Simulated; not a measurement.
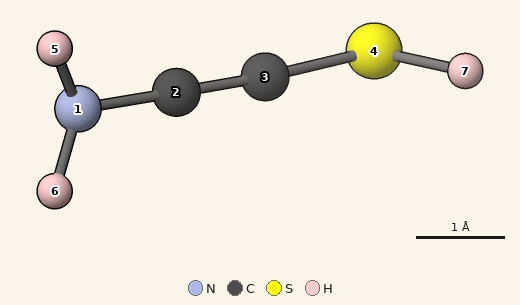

Fig. 1: The input geometry (ball-and-stick view, seen at a tilt; atoms are numbered from 1 in the order of the input). Bond lengths as drawn: C–C 1.21 Å, C–N 1.33 Å, C–S 1.67 Å, H–N 1.01 Å and H–S 1.35 Å.

## Single-point calculation of C₂H₃NS

C₂H₃NS, computed with RKS wB97M-V/def2-TZVPP.

The geometry comes from this level: PBE0-D4/def2-TZVP.

Input file:
```yaml
crystal:
  periodic: [false, false, false]
  atoms:
    - {symbol: N, position_ang: [-0.004618, 0.986734, 1.362672]}
    - {symbol: C, position_ang: [-0.105021, 0.278917, 0.243265]}
    - {symbol: C, position_ang: [-0.212006, -0.354995, -0.783786]}
    - {symbol: S, position_ang: [-0.550691, -1.075271, -2.248662]}
    - {symbol: H, position_ang: [0.763561, 1.631691, 1.450970]}
    - {symbol: H, position_ang: [-0.299196, 0.558397, 2.225003]}
    - {symbol: H, position_ang: [0.407972, -2.025473, -2.249461]}
basis:
  gaussian: {orbitals: def2-TZVPP}
hamiltonian: {xc: {name: wB97M-V}}
```

Hardware: 2 threads of Arm Neoverse V2, 23 GiB of memory available, shared host.

Run as:
```bash
dft run in.yaml --threads 2 --pin off --events-out ev --progress --plain --max-ram 4352MiB
```

The program's output:
```
Functional definition: wB97M-V
  name "wB97M-V"
  cite "Mardirossian & Head-Gordon, J. Chem. Phys. 144, 214110 (2016) doi:10.1063/1.4952647"
  cite "Becke, J. Chem. Phys. 107, 8554 (1997) doi:10.1063/1.475007"
  cite "Vydrov & Van Voorhis, J. Chem. Phys. 133, 244103 (2010) doi:10.1063/1.3521275"
  # Of w^i u^j: cxij and so on, Table III.
  parameter omega = 0.3/bohr
  parameter cx = 0.15
  parameter cx01 = 1.007
  parameter cx10 = 0.259
  parameter css00 = 0.443
  parameter css04 = -1.437
  parameter css10 = -4.535
  parameter css20 = -3.390
  parameter css43 = 4.278
  parameter cos00 = 1.000
  parameter cos10 = 1.358
  parameter cos20 = 2.924
  parameter cos21 = -8.812
  parameter cos60 = -1.390
  parameter cos61 = 9.142
  parameter b = 6.0
  parameter c = 0.01
  gx(w, u) = 1 - cx + cx01*u + cx10*w
  gss(w, u) = css00 + css04*u^4 + css10*w + css20*w^2 + css43*w^4*u^3
  gos(w, u) = cos00 + cos10*w + (cos20 + cos21*u)*w^2 + (cos60 + cos61*u)*w^6
  exchange = spin_sum(e_x_unif_sr(omega)*gx(b97_w, b97_u_x)) + cx*exact_x_sr(omega) + exact_x_lr(omega)
  correlation = spin_sum(e_c_pw_mod_same_spin*gss(b97_w, b97_u_same))
      + integral(e_c_pw_mod_opposite_spin*gos(b97_w_opposite, b97_u_opposite)) + vv10(b, c)
983 factors; their error is unknown
216 factors; integrals over basis functions are off by at most 1.2e-5 eV
mean field evaluation 1: about -14441.6753 eV, gradient 4.4e1 eV
mean field evaluation 2: about -14443.1842 eV, gradient 3.6e1 eV
mean field evaluation 4: about -14445.9021 eV, gradient 3.1e0 eV
mean field evaluation 8: about -14445.9270 eV, gradient 4.7e-2 eV
mean field evaluation 16: about -14445.9350 eV, gradient 6.0e-5 eV
mean field -14445.93499469 eV, -530.8783192485 hartree, gradient 6.0e-5 eV, S^2 0.000000; 0 other end points of the search recorded, 0 dependent functions left out
reference -14445.93503466 eV, -530.8783207172 hartree; 19, 19 occupied and 158, 158 virtual orbitals, 983 factors
Total energy: -14445.93503466 eV, -530.8783207172 hartree
```

Summary:

- outcome: converged
- total energy: −14445.9350 eV
- SCF solution under orbital rotations: stable
- wall time: 6.5 s (CPU time 12 s)
- peak memory: 0.42 GiB
